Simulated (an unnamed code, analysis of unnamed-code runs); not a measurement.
# Li6MgBr8 (Fm-3m): the host for defect calculations, part 2 of 3

Aim: the runs on the perfect crystal Li6MgBr8 (Fm-3m) that a defect calculation needs first.

unnamed code; plane-wave PAW DFT, LDA; relaxation of the host's cell and atoms (the session's first sound run).

So far: Starting point; Host cell relaxation; Primitive cell on a dense mesh.

### Step 4. Self-consistent run

This step: plane-wave PAW DFT, LDA; single point of the defect-free supercell, a test of its k-points (unnamed code).

System of this step: Li6MgBr8 (Fm-3m). The cell holds 60 atoms: 24 Li, 4 Mg and 32 Br. Cell: a = 10.635 Å, b = 10.635 Å, c = 10.635 Å, α = 90.0°, β = 90.0°, γ = 90.0°.

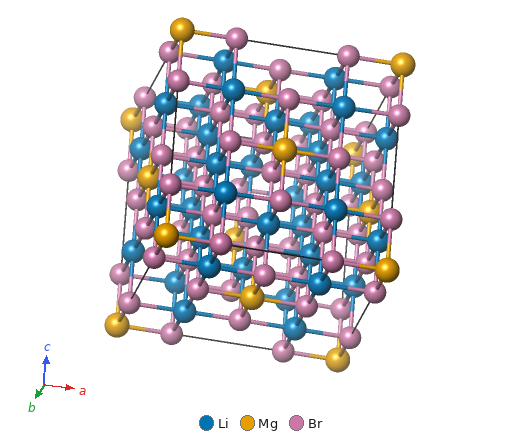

The cell of this step (lithium blue, magnesium orange, bromine pink). Some periodic images of atoms are drawn too.

The input, pristine.sampling/input.yaml:

```yaml
crystal:
  lattice:
    - [10.6346367135, 0.0, 0.0]
    - [0.0, 10.6346367135, 0.0]
    - [0.0, 0.0, 10.6346367135]
  atoms:
    - { symbol: Li, position: [0.25, 0.0, 0.25] }
    - { symbol: Li, position: [0.25, 0.5, 0.75] }
    - { symbol: Li, position: [0.75, 0.0, 0.75] }
    - { symbol: Li, position: [0.75, 0.5, 0.25] }
    - { symbol: Li, position: [0.0, 0.25, 0.25] }
    - { symbol: Li, position: [0.0, 0.75, 0.75] }
    - { symbol: Li, position: [0.5, 0.25, 0.75] }
    - { symbol: Li, position: [0.5, 0.75, 0.25] }
    - { symbol: Li, position: [0.0, 0.25, 0.75] }
    - { symbol: Li, position: [0.0, 0.75, 0.25] }
    - { symbol: Li, position: [0.5, 0.25, 0.25] }
    - { symbol: Li, position: [0.5, 0.75, 0.75] }
    - { symbol: Li, position: [0.25, 0.0, 0.75] }
    - { symbol: Li, position: [0.25, 0.5, 0.25] }
    - { symbol: Li, position: [0.75, 0.0, 0.25] }
    - { symbol: Li, position: [0.75, 0.5, 0.75] }
    - { symbol: Li, position: [0.25, 0.25, 0.0] }
    - { symbol: Li, position: [0.25, 0.75, 0.5] }
    - { symbol: Li, position: [0.75, 0.25, 0.5] }
    - { symbol: Li, position: [0.75, 0.75, 0.0] }
    - { symbol: Li, position: [0.25, 0.25, 0.5] }
    - { symbol: Li, position: [0.25, 0.75, 0.0] }
    - { symbol: Li, position: [0.75, 0.25, 0.0] }
    - { symbol: Li, position: [0.75, 0.75, 0.5] }
    - { symbol: Mg, position: [0.0, 0.0, 0.0] }
    - { symbol: Mg, position: [0.0, 0.5, 0.5] }
    - { symbol: Mg, position: [0.5, 0.0, 0.5] }
    - { symbol: Mg, position: [0.5, 0.5, 0.0] }
    - { symbol: Br, position: [0.25, 0.25, 0.25] }
    - { symbol: Br, position: [0.25, 0.75, 0.75] }
    - { symbol: Br, position: [0.75, 0.25, 0.75] }
    - { symbol: Br, position: [0.75, 0.75, 0.25] }
    - { symbol: Br, position: [0.25, 0.25, 0.75] }
    - { symbol: Br, position: [0.25, 0.75, 0.25] }
    - { symbol: Br, position: [0.75, 0.25, 0.25] }
    - { symbol: Br, position: [0.75, 0.75, 0.75] }
    - { symbol: Br, position: [0.0, 0.2470068968, 0.0] }
    - { symbol: Br, position: [0.0, 0.7470068968, 0.5] }
    - { symbol: Br, position: [0.5, 0.2470068968, 0.5] }
    - { symbol: Br, position: [0.5, 0.7470068968, 0.0] }
    - { symbol: Br, position: [0.2529931032, 0.0, 0.5] }
    - { symbol: Br, position: [0.2529931032, 0.5, 0.0] }
    - { symbol: Br, position: [0.7529931032, 0.0, 0.0] }
    - { symbol: Br, position: [0.7529931032, 0.5, 0.5] }
    - { symbol: Br, position: [0.2470068968, 0.0, 0.0] }
    - { symbol: Br, position: [0.2470068968, 0.5, 0.5] }
    - { symbol: Br, position: [0.7470068968, 0.0, 0.5] }
    - { symbol: Br, position: [0.7470068968, 0.5, 0.0] }
    - { symbol: Br, position: [0.0, 0.0, 0.7529931032] }
    - { symbol: Br, position: [0.0, 0.5, 0.2529931032] }
    - { symbol: Br, position: [0.5, 0.0, 0.2529931032] }
    - { symbol: Br, position: [0.5, 0.5, 0.7529931032] }
    - { symbol: Br, position: [0.0, 0.0, 0.2470068968] }
    - { symbol: Br, position: [0.0, 0.5, 0.7470068968] }
    - { symbol: Br, position: [0.5, 0.0, 0.7470068968] }
    - { symbol: Br, position: [0.5, 0.5, 0.2470068968] }
    - { symbol: Br, position: [0.0, 0.2529931032, 0.5] }
    - { symbol: Br, position: [0.0, 0.7529931032, 0.0] }
    - { symbol: Br, position: [0.5, 0.2529931032, 0.0] }
    - { symbol: Br, position: [0.5, 0.7529931032, 0.5] }
basis:
  ecutwfc: 420
  xc_grid: 2
hamiltonian:
  xc: lda
kpoints:
  mp_grid: { grid: [1, 1, 1] }
scf:
  occupations: { method: fermi_dirac, width: 0.01 }
  max_iter: 80
```

Started as:

```sh
$ dft run input.yaml --threads 4 --pin off --max-ram 7536MiB --backend cpu --events-out ev --progress --plain --runs-dir out
```

Numbers of over 12 decimals in the logs are rounded to 6 here.

Log:

```text
[...]
Crystal: 60 atoms, lattice volume = 1202.730 Å³
Basis set: ecut = 420 eV, 23583 PW (Γ), exchange–correlation on 144×144×144 points (8 copies of the dense FFT grid, shifted against one another)
Bands: 228, of which v1, the nominal top of the filled ones, is band 168 counted from 1 (167 counted from 0)
Symmetry: 192 space group operations
[...]
k-points: 1
[...]
SCF iter   1: F=—  HF=-98742.948063 eV  |F-HF|=—  |Δ(HF+E_count)|=         —  Δρ=5.02e-3  dr2=1.19e-1  ethr=1.77e-3  ⟨swp⟩=7.0  Hψ=975  notcnv=0  defer=48
[...]
SCF iter   6: F=-98742.811767 eV  HF=-98742.811767 eV  |F-HF|=5.65e-8  |Δ(HF+E_count)|=   1.64e-7  Δρ=5.02e-6  dr2=2.55e-7  ethr=2.98e-10  ⟨swp⟩=3.0  Hψ=493  notcnv=0
SCF 1 converged in 6 iterations: F = -98742.811767 eV  dr2 = 2.55e-7
[...]
SCF converged after 6 iterations
Free energy (F): -98742.811767 eV
[...]
Internal energy: -98742.811767 eV  (E = F + TS)
E sigma→0 (E₀):  -98742.811767 eV
Fermi energy:    5.145756 eV
[...]
```

Elapsed: 2.9 s, on 4 threads of Intel Xeon Platinum 8488C (Sapphire Rapids), shared host; peak memory 1.1 GiB.

Numbers from this step:

```yaml
energy_over_dense_mesh: 0.01437 eV/atom
```

### Step 5. Defect free supercell relaxed from its symmetric sites

This cell, the one that will hold the defects, is built from the relaxed host. Its coarser k-points can move the atoms a little, so it is relaxed from the symmetric sites, as the reference for the test of stability.

This step: plane-wave PAW DFT, LDA; relaxation of the defect-free supercell from its symmetric sites (unnamed code).

pristine.symmetric/input.yaml, as its differences from pristine.sampling/input.yaml of step 4:

```diff
@@ -76 +76,12 @@
   max_iter: 80
+output:
+  forces: true
+relax:
+  f_tol: 0.01
+  max_steps: 60
+  escape_saddle: false
+checkpoint:
+  write: "../pristine.symmetric.run"
+  compress: false
+  write_wavefunctions: false
+  write_every: 100000
```

Log:

```text
[...]
Crystal: 60 atoms, lattice volume = 1202.730 Å³
Basis set: ecut = 420 eV, 23583 PW (Γ), exchange–correlation on 144×144×144 points (8 copies of the dense FFT grid, shifted against one another)
Bands: 228, of which v1, the nominal top of the filled ones, is band 168 counted from 1 (167 counted from 0)
Symmetry: 192 space group operations
[...]
k-points: 1
[...]
SCF iter   1: F=—  HF=-98742.948060 eV  |F-HF|=—  |Δ(HF+E_count)|=         —  Δρ=5.02e-3  dr2=1.19e-1  ethr=1.77e-3  ⟨swp⟩=7.0  Hψ=975  notcnv=0  defer=48
[...]
SCF iter   6: F=-98742.811767 eV  HF=-98742.811767 eV  |F-HF|=5.42e-8  |Δ(HF+E_count)|=   1.19e-7  Δρ=5.09e-6  dr2=2.63e-7  ethr=7.44e-10  ⟨swp⟩=5.0  Hψ=669  notcnv=0
SCF 1 converged in 6 iterations: F = -98742.811767 eV  dr2 = 2.63e-7
[...]
relax step   1: F+E_penalty+E_count = -98742.81176688 eV  Δ(F+E_penalty+E_count) = +0.000e0 eV  max|allowed force component| = 2.231e-2 eV/Å  Δτ_max = 0.0000 Å  (6 SCF iters, dr2 threshold 2.50e-6 eV, accepted)
[...]
relax step   2: F+E_penalty+E_count = -98742.81233968 eV  Δ(F+E_penalty+E_count) = -5.728e-4 eV  max|allowed force component| = 1.457e-2 eV/Å  Δτ_max = 0.0061 Å  (5 SCF iters, accepted)
SCF iter   1: F=—  HF=-98742.811854 eV  |F-HF|=—  |Δ(HF+E_count)|=         —  Δρ=5.01e-5  dr2=3.49e-5  ethr=1.06e-7  ⟨swp⟩=5.0  Hψ=647  notcnv=0  defer=53
[...]
SCF iter   4: F=-98742.812758 eV  HF=-98742.812758 eV  |F-HF|=2.58e-9  |Δ(HF+E_count)|=   6.58e-8  Δρ=1.06e-6  dr2=2.55e-8  ethr=2.98e-11  ⟨swp⟩=5.0  Hψ=744  notcnv=0
SCF 3 converged in 4 iterations: F = -98742.812758 eV  dr2 = 2.55e-8
relax step   3: F+E_penalty+E_count = -98742.81275782 eV  Δ(F+E_penalty+E_count) = -4.181e-4 eV  max|allowed force component| = 1.383e-4 eV/Å  Δτ_max = 0.0024 Å  (4 SCF iters, accepted)
SCF converged after 4 iterations
Free energy (F): -98742.812758 eV
[...]
Internal energy: -98742.812758 eV  (E = F + TS)
E sigma→0 (E₀):  -98742.812758 eV
Fermi energy:    5.152167 eV
[...]
--- Forces (eV/Å), atoms counted from 1 ---
  atom   1  Li    -0.00000000     0.00000000     0.00000000
  atom   2  Li     0.00000000    -0.00000000     0.00000000
  atom   3  Li     0.00000000     0.00000000    -0.00000000
  atom   4  Li    -0.00000000     0.00000000    -0.00000000
  atom   5  Li     0.00000000    -0.00000000     0.00000000
  atom   6  Li    -0.00000000    -0.00000000    -0.00000000
  atom   7  Li    -0.00000000    -0.00000000    -0.00000000
  atom   8  Li    -0.00000000    -0.00000000    -0.00000000
  atom   9  Li    -0.00000000     0.00000000    -0.00000000
  atom  10  Li    -0.00000000     0.00000000    -0.00000000
  atom  11  Li    -0.00000000     0.00000000    -0.00000000
  atom  12  Li    -0.00000000    -0.00000000     0.00000000
  atom  13  Li    -0.00000000     0.00000000     0.00000000
  atom  14  Li    -0.00000000    -0.00000000     0.00000000
  atom  15  Li     0.00000000    -0.00000000     0.00000000
  atom  16  Li     0.00000000    -0.00000000     0.00000000
  atom  17  Li    -0.00000000     0.00000000    -0.00000000
  atom  18  Li     0.00000000     0.00000000     0.00000000
  atom  19  Li    -0.00000000    -0.00000000    -0.00000000
  atom  20  Li     0.00000000     0.00000000    -0.00000000
  atom  21  Li    -0.00000000     0.00000000     0.00000000
  atom  22  Li    -0.00000000     0.00000000    -0.00000000
  atom  23  Li    -0.00000000     0.00000000    -0.00000000
  atom  24  Li    -0.00000000     0.00000000    -0.00000000
  atom  25  Mg    -0.00000000     0.00000000     0.00000000
  atom  26  Mg     0.00000000    -0.00000000    -0.00000000
  atom  27  Mg    -0.00000000    -0.00000000     0.00000000
  atom  28  Mg    -0.00000000    -0.00000000     0.00000000
  atom  29  Br    -0.00000000    -0.00000000    -0.00000000
  atom  30  Br    -0.00000000    -0.00000000     0.00000000
  atom  31  Br    -0.00000000    -0.00000000    -0.00000000
  atom  32  Br    -0.00000000     0.00000000     0.00000000
  atom  33  Br    -0.00000000    -0.00000000    -0.00000000
  atom  34  Br    -0.00000000     0.00000000    -0.00000000
  atom  35  Br    -0.00000000    -0.00000000     0.00000000
  atom  36  Br    -0.00000000     0.00000000     0.00000000
  atom  37  Br    -0.00000000     0.00013832     0.00000000
  atom  38  Br    -0.00000000     0.00013832    -0.00000000
  atom  39  Br    -0.00000000     0.00013832    -0.00000000
  atom  40  Br    -0.00000000     0.00013832     0.00000000
[...]
atom  49  Br     0.00000000     0.00000000    -0.00013832
  atom  50  Br     0.00000000    -0.00000000    -0.00013832
  atom  51  Br     0.00000000    -0.00000000    -0.00013832
  atom  52  Br     0.00000000    -0.00000000    -0.00013832
  atom  53  Br     0.00000000     0.00000000     0.00013832
  atom  54  Br     0.00000000    -0.00000000     0.00013832
  atom  55  Br     0.00000000     0.00000000     0.00013832
  atom  56  Br     0.00000000     0.00000000     0.00013832
  atom  57  Br     0.00000000    -0.00013832    -0.00000000
  atom  58  Br     0.00000000    -0.00013832     0.00000000
  atom  59  Br     0.00000000    -0.00013832    -0.00000000
  atom  60  Br     0.00000000    -0.00013832     0.00000000
  max |Σ_I F_I| component: 1.63e-19 eV/Å
--- Relaxed structure (3 steps of the walk, 3 accepted, 0 SCFs on fresh bases) ---
  F+E_penalty+E_count = -98742.81275782 eV   max|allowed force component| = 1.383e-4 eV/Å
  atoms:
    - { symbol: Li, position: [0.25, 0, 0.25] }
    - { symbol: Li, position: [0.25, 0.5, 0.75] }
    - { symbol: Li, position: [0.75, 0, 0.75] }
    - { symbol: Li, position: [0.75, 0.5, 0.25] }
    - { symbol: Li, position: [0, 0.25, 0.25] }
    - { symbol: Li, position: [0, 0.75, 0.75] }
    - { symbol: Li, position: [0.5, 0.25, 0.75] }
    - { symbol: Li, position: [0.5, 0.75, 0.25] }
    - { symbol: Li, position: [0, 0.25, 0.75] }
    - { symbol: Li, position: [0, 0.75, 0.25] }
    - { symbol: Li, position: [0.5, 0.25, 0.25] }
    - { symbol: Li, position: [0.5, 0.75, 0.75] }
    - { symbol: Li, position: [0.25, 0, 0.75] }
    - { symbol: Li, position: [0.25, 0.5, 0.25] }
    - { symbol: Li, position: [0.75, 0, 0.25] }
    - { symbol: Li, position: [0.75, 0.5, 0.75] }
    - { symbol: Li, position: [0.25, 0.25, 0] }
    - { symbol: Li, position: [0.25, 0.75, 0.5] }
    - { symbol: Li, position: [0.75, 0.25, 0.5] }
    - { symbol: Li, position: [0.75, 0.75, 0] }
    - { symbol: Li, position: [0.25, 0.25, 0.5] }
    - { symbol: Li, position: [0.25, 0.75, 0] }
    - { symbol: Li, position: [0.75, 0.25, 0] }
    - { symbol: Li, position: [0.75, 0.75, 0.5] }
    - { symbol: Mg, position: [0, 0, 0] }
    - { symbol: Mg, position: [0, 0.5, 0.5] }
    - { symbol: Mg, position: [0.5, 0, 0.5] }
    - { symbol: Mg, position: [0.5, 0.5, 0] }
    - { symbol: Br, position: [0.25, 0.25, 0.25] }
    - { symbol: Br, position: [0.25, 0.75, 0.75] }
    - { symbol: Br, position: [0.75, 0.25, 0.75] }
    - { symbol: Br, position: [0.75, 0.75, 0.25] }
    - { symbol: Br, position: [0.25, 0.25, 0.75] }
    - { symbol: Br, position: [0.25, 0.75, 0.25] }
    - { symbol: Br, position: [0.75, 0.25, 0.25] }
    - { symbol: Br, position: [0.75, 0.75, 0.75] }
    - { symbol: Br, position: [0, 0.246658, 0] }
    - { symbol: Br, position: [0, 0.746658, 0.5] }
    - { symbol: Br, position: [0.5, 0.246658, 0.5] }
    - { symbol: Br, position: [0.5, 0.746658, 0] }
    - { symbol: Br, position: [0.253342, 0, 0.5] }
    - { symbol: Br, position: [0.253342, 0.5, 0] }
    - { symbol: Br, position: [0.753342, 0, 0] }
    - { symbol: Br, position: [0.753342, 0.5, 0.5] }
    - { symbol: Br, position: [0.246658, 0, 0] }
    - { symbol: Br, position: [0.246658, 0.5, 0.5] }
    - { symbol: Br, position: [0.746658, 0, 0.5] }
    - { symbol: Br, position: [0.746658, 0.5, 0] }
    - { symbol: Br, position: [0, 0, 0.753342] }
    - { symbol: Br, position: [0, 0.5, 0.253342] }
    - { symbol: Br, position: [0.5, 0, 0.253342] }
    - { symbol: Br, position: [0.5, 0.5, 0.753342] }
    - { symbol: Br, position: [0, 0, 0.246658] }
    - { symbol: Br, position: [0, 0.5, 0.746658] }
    - { symbol: Br, position: [0.5, 0, 0.746658] }
    - { symbol: Br, position: [0.5, 0.5, 0.246658] }
    - { symbol: Br, position: [0, 0.253342, 0.5] }
    - { symbol: Br, position: [0, 0.753342, 0] }
    - { symbol: Br, position: [0.5, 0.253342, 0] }
    - { symbol: Br, position: [0.5, 0.753342, 0.5] }
```

Elapsed: 7.6 s, on 4 threads; peak memory 1.1 GiB.

No atom moved by 0.005 Å in the relaxation.

[end of part 2 of 3]

[Logs are printed without paths, hosts, clocks, repeated set-up lines and the standing remarks that a program may print on its own settings, such as how far it seeks lower states.]

[Hosts, paths, dates, database ids (printed as entryN), source tags and the programs' standing remarks are cut or masked in the printed files.]

[Runs of the host that timed out are not shown.]

[For some hosts the program warned that the k-mesh of the response run may be too coarse for force constants and the static dielectric constant; such warnings are not always shown.]
